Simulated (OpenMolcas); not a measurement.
# Run report: V⁴⁺, multiconfigurational calculation

System: V⁴⁺, among 6 point charges of −2.2 e at 1.9 Å, octahedron (Oh), whose field is part of the energies.
Method: state-averaged SS-CASPT2, IPEA shift 0.25, imaginary shift 0.1 hartree, closed shells 3s 3p correlated, active space 1 electron in the shell 3d, basis ANO-RCC-VTZP, DKH2 scalar Hamiltonian, spin-orbit coupling by RASSI with atomic mean-field integrals (OpenMolcas).

### Input file
```
&GATEWAY
Coord
1

V 0.0 0.0 0.0
Basis=ANO-RCC-VTZP
Group=XYZ
NoMove
AngMom=0.0 0.0 0.0
AMFI
XField
3 Angstrom 0
1.900000 0.000000 0.000000 -2.200000
0.000000 1.900000 0.000000 -2.200000
0.000000 0.000000 1.900000 -2.200000
&SEWARD
&RASSCF
FileOrb=start.orb
Symmetry=1
Spin=2
nActEl=1 0 0
Inactive=3 6
Ras2=5 0
CIRoot=5 5 1
SDav=5
CIMx=300
Iter=120 100
PrWF=0.3
OrbListing=Nothing
MaxOrb=0
>>> COPY $Project.JobIph JOB001
&RASSI
NrOfJobIphs=1 5
1 2 3 4 5
IphNames
JOB001
EJob
SpinOrbit
DIPRint=1.0
SOCoupling=1000.0
Subsets=2
Property=9
'ANGMOM' 1 'ANGMOM' 2 'ANGMOM' 3 'MLTPL  1' 1 'MLTPL  1' 2 'MLTPL  1' 3
'AMFI' 1 'AMFI' 2 'AMFI' 3
SOProperty=3
'ANGMOM' 1 'ANGMOM' 2 'ANGMOM' 3
>>> COPY JOB001 $Project.JobIph
&CASPT2
Multistate=5 1 2 3 4 5
NoMult
Frozen=2 3
IPEA=0.25
Imaginary=0.1
MaxIter=60
WThr=0.0 0.3 0.05
PrWF=0.5
NoMix
```

The file start.orb holds starting orbitals from an earlier step. A driver script formed the levels outside the program, from RASSI's spin-orbit matrix and the CASPT2 energies (for multi-state variants, the effective Hamiltonian), averaged over the components of each term or state. The log and the time are those of the CASPT2 step.

Hardware: 1 thread of Arm Neoverse V2, 24 GiB of memory available, shared host.

Command:
```bash
OMP_NUM_THREADS=1 MOLCAS_MEM=1689 MOLCAS_PROJECT=a pymolcas a.inp > a.log  # once for each step of the input, in one work folder
```

### Output (extracts)
```
--- CASPT2 ---
Orbital specifications:
      -----------------------

      Symmetry species                           1   2
                                                ag  au
      Frozen orbitals                            2   3
      Inactive orbitals                          1   3
      Active orbitals                            5   0
      Secondary orbitals                        22  23
      Deleted orbitals                           0   0
      Number of basis functions                 30  29
Type of calculation                        SS-CASPT2
      Fock operator                              state-specific
      IPEA shift                                 0.25
      Real shift                                 0.00
      Imaginary shift                            0.10
      The input orbitals will be transformed to quasi-canonical
Reference energy:        -959.4143950589
      E2 (Non-variational):      -0.2658570862
      Shift correction:          -0.0000703083
      E2 (Variational):          -0.2659273945
      Total energy:            -959.6803224534
      Residual norm:              0.0000000392
      Reference weight:           0.96128
      Contributions to the CASPT2 correlation energy
      Active & Virtual Only:         -0.0000000001
      One Inactive Excited:          -0.0559981605
      Two Inactive Excited:          -0.2098589257
Reference energy:        -959.4143950589
      E2 (Non-variational):      -0.2663397163
      Shift correction:          -0.0000707936
      E2 (Variational):          -0.2664105099
      Total energy:            -959.6808055688
      Residual norm:              0.0000000393
      Reference weight:           0.96113
      Contributions to the CASPT2 correlation energy
      Active & Virtual Only:         -0.0000000001
      One Inactive Excited:          -0.0564715088
      Two Inactive Excited:          -0.2098682074
::    CASPT2 Root  1     Total energy:   -959.68032245
::    CASPT2 Root  2     Total energy:   -959.68080557
::    CASPT2 Root  3     Total energy:   -959.68080552
::    CASPT2 Root  4     Total energy:   -959.65525235
::    CASPT2 Root  5     Total energy:   -959.65533904
```

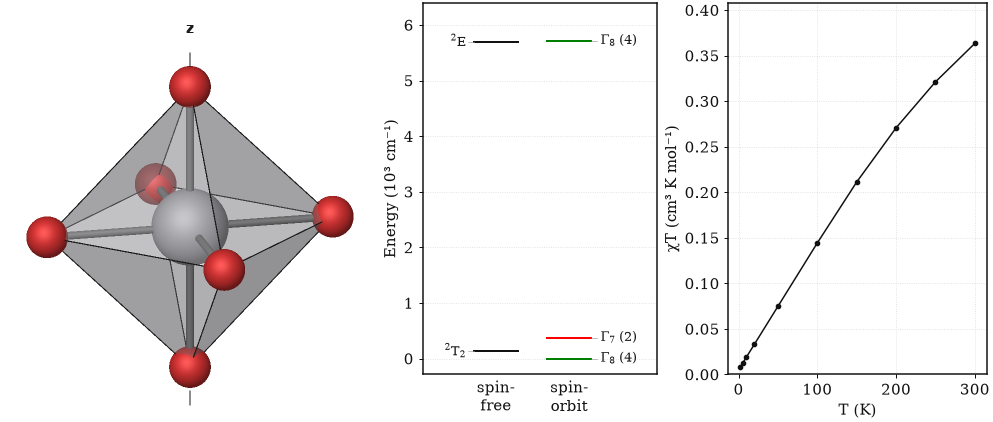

**Figure 1.** V⁴⁺ (3d) among 6 point charges of −2.2 e at 1.9 Å, arranged as: octahedron (Oh), with its levels and susceptibility. Labels give the representation in O, Td, D4 or D3 as the site allows (double group for half-integer spin) where it could be assigned and, in brackets, the degeneracy; spin-free states, where drawn, share the zero of the spin-orbit levels. Powder susceptibility by Van Vleck's formula. The ground level is Γ₈, 4-fold degenerate, 100 % from states of spin multiplicity 2. The next level lies at 373 cm⁻¹ (Γ₇). The lowest spin-free state is ²T₂, from the free-ion D term; of the same spin there follows at 5,560 cm⁻¹ (²E) above it. A ligand-field fit to the spin-free states gives |10Dq| = 5,560 cm⁻¹. χT is 0.00802 cm³ K mol⁻¹ at 2 K and 0.363 at 300 K, an effective moment of 1.71 μB.

### Key numbers

```
                                 quantity               value
                                  outcome           converged
      energy of the lowest spin-free term  −959.68064 hartree
    energy of the lowest spin-orbit level  −959.68126 hartree
                CASPT2 correlation energy     −0.2662 hartree
largest spread among components of a term          106.0 cm⁻¹
                  lowest reference weight               0.961
                                wall time              0.62 s
```

### Notes

The components of ²T2, which symmetry makes degenerate, are split by 106 cm⁻¹ in CASPT2. This is an artefact; the levels of such states rest on averages and are uncertain by about as much. Caveats: point charges lack covalency, field too small at true ligand charges.
